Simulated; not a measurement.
**Al$_{2}$Cu$_{6}$Cl: one change and its effect**

System: Al$_{2}$Cu$_{6}$Cl (slab, 9 atoms in the cell).
Method of the first run: DFT PBE+D3(BJ), scalar-relativistic, plane waves, PAW, PAW set soft_1, no spin polarisation.

The structure derives from a Materials Project entry. Text and figures count atoms from 1; the logs count them from 0 in places.

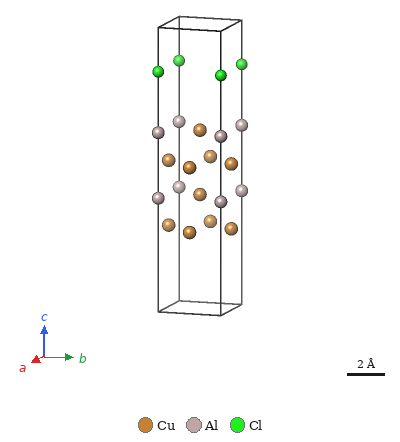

The structure (ball-and-stick view of the cell of the calculation, with the vacuum cut short, seen slightly off an axis). An atom can appear more than once, as a periodic image.

**The input, the first run**
```yaml
crystal:
  lattice:
    - [3.6239330429, 0.0, 0.0]
    - [0.0, 3.6239330429, 0.0]
    - [0.0, 0.0, 22.8658970397]
  atoms:
    - { symbol: Cu, position: [0.5, 0.0, 0.1749330014] }
    - { symbol: Cu, position: [0.0, 0.5, 0.1749330014] }
    - { symbol: Al, position: [0.0, 0.0, 0.254176187] }
    - { symbol: Cu, position: [0.5, 0.5, 0.254176187] }
    - { symbol: Cu, position: [0.5, 0.0, 0.3332094758] }
    - { symbol: Cu, position: [0.0, 0.5, 0.3332094758] }
    - { symbol: Al, position: [0.0, 0.0, 0.4139744451] }
    - { symbol: Cu, position: [0.5, 0.5, 0.4111126144] }
    - { symbol: Cl, position: [0.0, 0.0, 0.5626674964] }
basis:
  ecutwfc: 420
kpoints:
  mp_grid: { grid: [7, 7, 1] }
hamiltonian:
  xc: pbe
  pseudopotentials: { kind: paw, paw: { folder: soft_1 } }
  dispersion: d3bj
scf:
  occupations: { method: gaussian, width: 0.1 }
output:
  forces: true
  eigenvalues: true
efield:
  axis: 3
  dipole_correction: true
  ramp_width: 0.04
```

Launched with:
```bash
dft run input.yaml --threads 1 --pin off --max-ram 3072MiB --backend cpu --events-out ev --progress --plain --runs-dir out
```

Hardware: 1 thread of Arm Neoverse N1, 98 GiB of memory available, shared host.

**Output, shortened to warnings, some set-up lines, iterations and results (the first run)**
```
Basis set: ecut = 420 eV, 5821 PW (Γ), exchange–correlation on 50×50×320 points (8 copies of the dense FFT grid, shifted against one another)
Symmetry: 8 space group operations
k-points: 10 of 49
[...]
SCF iter   1: F=—  HF=-41917.268300 eV  |F-HF|=—  |Δ(HF+E_count)|=         —  Δρ=1.71e-1  dr2=8.13e1  ethr=3.10e-3  p=0.000 e·Å  D=1.91e-5 V/Å  ΔV_dip=-0.00 eV  …
SCF iter   2: F=—  HF=-41960.537584 eV  |F-HF|=—  |Δ(HF+E_count)|=    4.33e1  Δρ=2.39e-1  dr2=6.10e2  ethr=3.10e-3  p=-0.995 e·Å  D=-6.00e-1 V/Å  ΔV_dip=13.71 eV  …
SCF iter   3: F=—  HF=-41912.420336 eV  |F-HF|=—  |Δ(HF+E_count)|=    4.81e1  Δρ=3.79e-2  dr2=2.51e1  ethr=3.10e-3  p=0.226 e·Å  D=1.36e-1 V/Å  ΔV_dip=-3.11 eV  …
SCF iter   4: F=—  HF=-41909.644506 eV  |F-HF|=—  |Δ(HF+E_count)|=    2.78e0  Δρ=3.50e-2  dr2=1.99e1  ethr=3.10e-3  p=-0.006 e·Å  D=-3.42e-3 V/Å  ΔV_dip=0.08 eV  …
SCF iter   5: F=—  HF=-41907.957871 eV  |F-HF|=—  |Δ(HF+E_count)|=    1.69e0  Δρ=1.84e-2  dr2=1.23e1  ethr=3.10e-3  p=-0.146 e·Å  D=-8.81e-2 V/Å  ΔV_dip=2.01 eV  …
[... 13 lines ...]
SCF iter  19: F=—  HF=-41907.332334 eV  |F-HF|=—  |Δ(HF+E_count)|=   1.99e-4  Δρ=1.90e-5  dr2=1.37e-6  ethr=1.29e-8  p=-0.259 e·Å  D=-1.56e-1 V/Å  ΔV_dip=3.57 eV  …
SCF iter  20: F=—  HF=-41907.332334 eV  |F-HF|=—  |Δ(HF+E_count)|=   6.83e-7  Δρ=9.47e-6  dr2=2.09e-7  ethr=1.08e-9  p=-0.259 e·Å  D=-1.56e-1 V/Å  ΔV_dip=3.57 eV  …
SCF iter  21: F=—  HF=-41907.332334 eV  |F-HF|=—  |Δ(HF+E_count)|=   1.14e-7  Δρ=5.89e-6  dr2=1.11e-7  ethr=7.87e-11  p=-0.259 e·Å  D=-1.56e-1 V/Å  ΔV_dip=3.57 eV  …
SCF iter  22: F=-41907.332334 eV  HF=-41907.332334 eV  |F-HF|=1.55e-8  |Δ(HF+E_count)|=   3.66e-9  Δρ=1.33e-6  dr2=9.68e-9  ethr=7.87e-11  p=-0.259 e·Å  D=-1.56e-1 V/Å  …
SCF 1 converged in 22 iterations: F = -41907.332334 eV  dr2 = 9.68e-9
SCF converged after 22 iterations
Free energy (F): -41907.332334 eV
Harris-Foulkes:  -41907.332334 eV  (|F-HF|=1.55e-8)
Internal energy: -41907.303959 eV  (E = F + TS)
E sigma→0 (E₀):  -41907.318147 eV
Entropy (-TS):   -0.028375 eV (-3.153 meV/atom)
Fermi energy:    1.174025 eV
Dipole field:    D = -0.156149 V/Å  (p = -0.259136 e·Å, saw-weighted, corrected)
Work function:   Φ+ = 8.1377 eV   Φ− = 4.5671 eV
Levels:          The Fermi level and band energies are counted from a zero that moves with the ramp; work functions are not
--- Per-component energies (eV) ---
  E_band       = -3994.523141
  E_kinetic    = 1765.888901
  E_local      = -206462.306994  (includes V_loc(G=0)·N_el)
  E_nonlocal   = 5390.303153
  E_hartree    = 100254.599666
  E_xc         = -593.187895
  E_vxc        = -704.263063  (∫ρ·V_xc dr)
  E_paw        = -12489.181383  (= ΣΔE_a)
  E_vpaw       = -4461.468449  (= ΣTr[D̂ρ^β])
  E_aug_tail   = 0.006003  (compensation charges beyond the density's cutoff)
  E_efield     = 0.020232  (sawtooth field / dipole correction)
  E_vefield    = -31.896232  (∫n·V_field dr)
  E_ewald      = 70229.788740
  E_disp       = -3.234381  (pairwise vdW)
  E_smearing   = -0.028375  (= −TS)
  E_closure    = -0.000000  (closes the sum)
  Σ components = -41907.332334   (vs F -41907.332334, Δ=0.00e0)
--- Forces (eV/Å), atoms counted from 1 ---
  atom   1  Cu     0.00000000     0.00000000     0.17706956
  atom   2  Cu     0.00000000     0.00000000     0.17706956
  atom   3  Al     0.00000000     0.00000000    -0.33079873
  atom   4  Cu     0.00000000     0.00000000    -0.05543300
  atom   5  Cu     0.00000000     0.00000000     0.07586635
  atom   6  Cu     0.00000000     0.00000000     0.07586635
  atom   7  Al    -0.00000000     0.00000000     0.99434039
  atom   8  Cu    -0.00000000     0.00000000     0.02844595
  atom   9  Cl     0.00000000     0.00000000    -1.14238445
  max |Σ_I F_I| component: 4.20e-5 eV/Å
```

The input of the second run differs as follows (lines with − go, lines with + come):
```diff
-    - { symbol: Cl, position: [0.0, 0.0, 0.5626674964] }
+    - { symbol: Cl, position: [0.1666666667, 0.1666666667, 0.5626674964] }
```

Predict how the results change.

With the same functional and potentials, the second run lies 6.3 meV per atom higher. The largest force goes from 1.142 to 1.046 eV/Å. The SCF takes 21 iterations against 22. The irreducible k-points go from 10 to 16. On the same kind of shared host the second run took about 1.5 times as long.

**Output, shortened to warnings, some set-up lines, iterations and results (the second run)**
```
Basis set: ecut = 420 eV, 5821 PW (Γ), exchange–correlation on 50×50×320 points (8 copies of the dense FFT grid, shifted against one another)
Symmetry: 2 space group operations
k-points: 16 of 49 (time reversal used)
[...]
SCF iter   1: F=—  HF=-41917.254766 eV  |F-HF|=—  |Δ(HF+E_count)|=         —  Δρ=1.72e-1  dr2=8.21e1  ethr=3.10e-3  p=0.000 e·Å  D=1.91e-5 V/Å  ΔV_dip=-0.00 eV  …
SCF iter   2: F=—  HF=-41957.392044 eV  |F-HF|=—  |Δ(HF+E_count)|=    4.01e1  Δρ=2.38e-1  dr2=6.01e2  ethr=3.10e-3  p=-0.950 e·Å  D=-5.73e-1 V/Å  ΔV_dip=13.09 eV  …
SCF iter   3: F=—  HF=-41913.326725 eV  |F-HF|=—  |Δ(HF+E_count)|=    4.41e1  Δρ=3.99e-2  dr2=2.80e1  ethr=3.10e-3  p=0.294 e·Å  D=1.77e-1 V/Å  ΔV_dip=-4.05 eV  …
SCF iter   4: F=—  HF=-41910.200055 eV  |F-HF|=—  |Δ(HF+E_count)|=    3.13e0  Δρ=3.48e-2  dr2=2.21e1  ethr=3.10e-3  p=0.047 e·Å  D=2.84e-2 V/Å  ΔV_dip=-0.65 eV  …
SCF iter   5: F=—  HF=-41908.271553 eV  |F-HF|=—  |Δ(HF+E_count)|=    1.93e0  Δρ=1.99e-2  dr2=1.45e1  ethr=3.10e-3  p=-0.111 e·Å  D=-6.67e-2 V/Å  ΔV_dip=1.52 eV  …
[... 12 lines ...]
SCF iter  18: F=—  HF=-41907.275574 eV  |F-HF|=—  |Δ(HF+E_count)|=   2.01e-4  Δρ=2.89e-5  dr2=8.38e-6  ethr=1.30e-8  p=-0.262 e·Å  D=-1.58e-1 V/Å  ΔV_dip=3.61 eV  …
SCF iter  19: F=—  HF=-41907.275575 eV  |F-HF|=—  |Δ(HF+E_count)|=   7.07e-7  Δρ=2.52e-5  dr2=1.78e-6  ethr=6.60e-9  p=-0.262 e·Å  D=-1.58e-1 V/Å  ΔV_dip=3.61 eV  …
SCF iter  20: F=—  HF=-41907.275575 eV  |F-HF|=—  |Δ(HF+E_count)|=   1.83e-7  Δρ=6.33e-6  dr2=2.66e-7  ethr=1.40e-9  p=-0.262 e·Å  D=-1.58e-1 V/Å  ΔV_dip=3.61 eV  …
SCF iter  21: F=-41907.275575 eV  HF=-41907.275575 eV  |F-HF|=3.17e-8  |Δ(HF+E_count)|=   2.37e-7  Δρ=4.49e-6  dr2=4.20e-8  ethr=7.87e-11  p=-0.262 e·Å  D=-1.58e-1 V/Å  …
SCF 1 converged in 21 iterations: F = -41907.275575 eV  dr2 = 4.20e-8
SCF converged after 21 iterations
Free energy (F): -41907.275575 eV
Harris-Foulkes:  -41907.275575 eV  (|F-HF|=3.17e-8)
Internal energy: -41907.246369 eV  (E = F + TS)
E sigma→0 (E₀):  -41907.260972 eV
Entropy (-TS):   -0.029206 eV (-3.245 meV/atom)
Fermi energy:    1.173222 eV
Dipole field:    D = -0.157789 V/Å  (p = -0.261856 e·Å, saw-weighted, corrected)
Work function:   Φ+ = 8.1674 eV   Φ− = 4.5594 eV
Levels:          The Fermi level and band energies are counted from a zero that moves with the ramp; work functions are not
--- Per-component energies (eV) ---
  E_band       = -3995.294594
  E_kinetic    = 1765.831065
  E_local      = -206465.366480  (includes V_loc(G=0)·N_el)
  E_nonlocal   = 5390.178550
  E_hartree    = 100255.880275
  E_xc         = -593.171803
  E_vxc        = -704.239736  (∫ρ·V_xc dr)
  E_paw        = -12489.047323  (= ΣΔE_a)
  E_vpaw       = -4461.210330  (= ΣTr[D̂ρ^β])
  E_aug_tail   = 0.006000  (compensation charges beyond the density's cutoff)
  E_efield     = 0.020659  (sawtooth field / dipole correction)
  E_vefield    = -32.230613  (∫n·V_field dr)
  E_ewald      = 70231.657428
  E_disp       = -3.234739  (pairwise vdW)
  E_smearing   = -0.029206  (= −TS)
  E_closure    = -0.000000  (closes the sum)
  Σ components = -41907.275575   (vs F -41907.275575, Δ=0.00e0)
--- Forces (eV/Å), atoms counted from 1 ---
  atom   1  Cu    -0.00202378     0.00341296     0.18029174
  atom   2  Cu     0.00341296    -0.00202378     0.18029174
  atom   3  Al     0.00071192     0.00071192    -0.33326607
  atom   4  Cu     0.00565722     0.00565722    -0.05717665
  atom   5  Cu    -0.02329331     0.01836138     0.06913076
  atom   6  Cu     0.01836138    -0.02329331     0.06913076
  atom   7  Al     0.07714808     0.07714808     0.81156499
  atom   8  Cu    -0.00622210    -0.00622210     0.12039720
  atom   9  Cl    -0.07375478    -0.07375478    -1.04030485
  max |Σ_I F_I| component: 5.96e-5 eV/Å
```

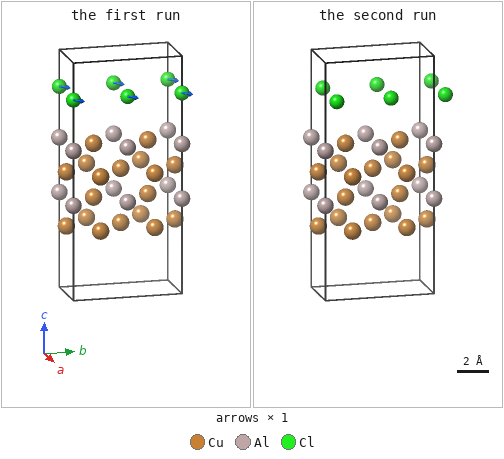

The two input geometries at one scale (ball-and-stick view of the 1 × 2 repeat of the cell, with the vacuum cut short, seen slightly off an axis). The blue arrows on the first give the shifts of the atoms relative to the cell, at true length. The atom that moves furthest is the Cl atom (0.85 Å). Cu and Al stay in place. The cell stays as it was.

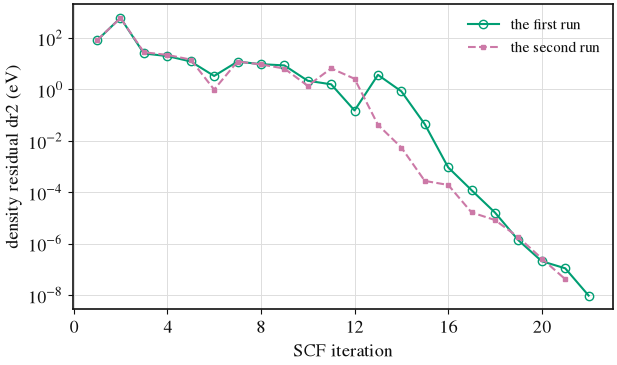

Convergence of the two runs: density residual dr2 against the SCF iteration. The first run takes 22 iterations in all, and the second run takes 21.

**The two runs side by side**

| quantity | the first run | the second run |
| --- | --- | --- |
| outcome | converged | converged |
| free energy per atom (eV) | −4656.3703 | −4656.3640 |
| energy per atom, smearing taken to zero (eV) | −4656.3687 | −4656.3623 |
| gap on the mesh (eV) | 0.00 | 0.00 |
| work function (eV) | 8.14 | 8.17 |
| largest force (eV/Å) | 1.142 | 1.046 |
| SCF iterations | 22 | 21 |
| irreducible k-points | 10 | 16 |
| plane waves at Γ | 5821 | 5821 |
| wall time (shared host) | 82 s | 2 min |

For both runs: The run has no spin polarisation, so a magnetic state may lie lower.
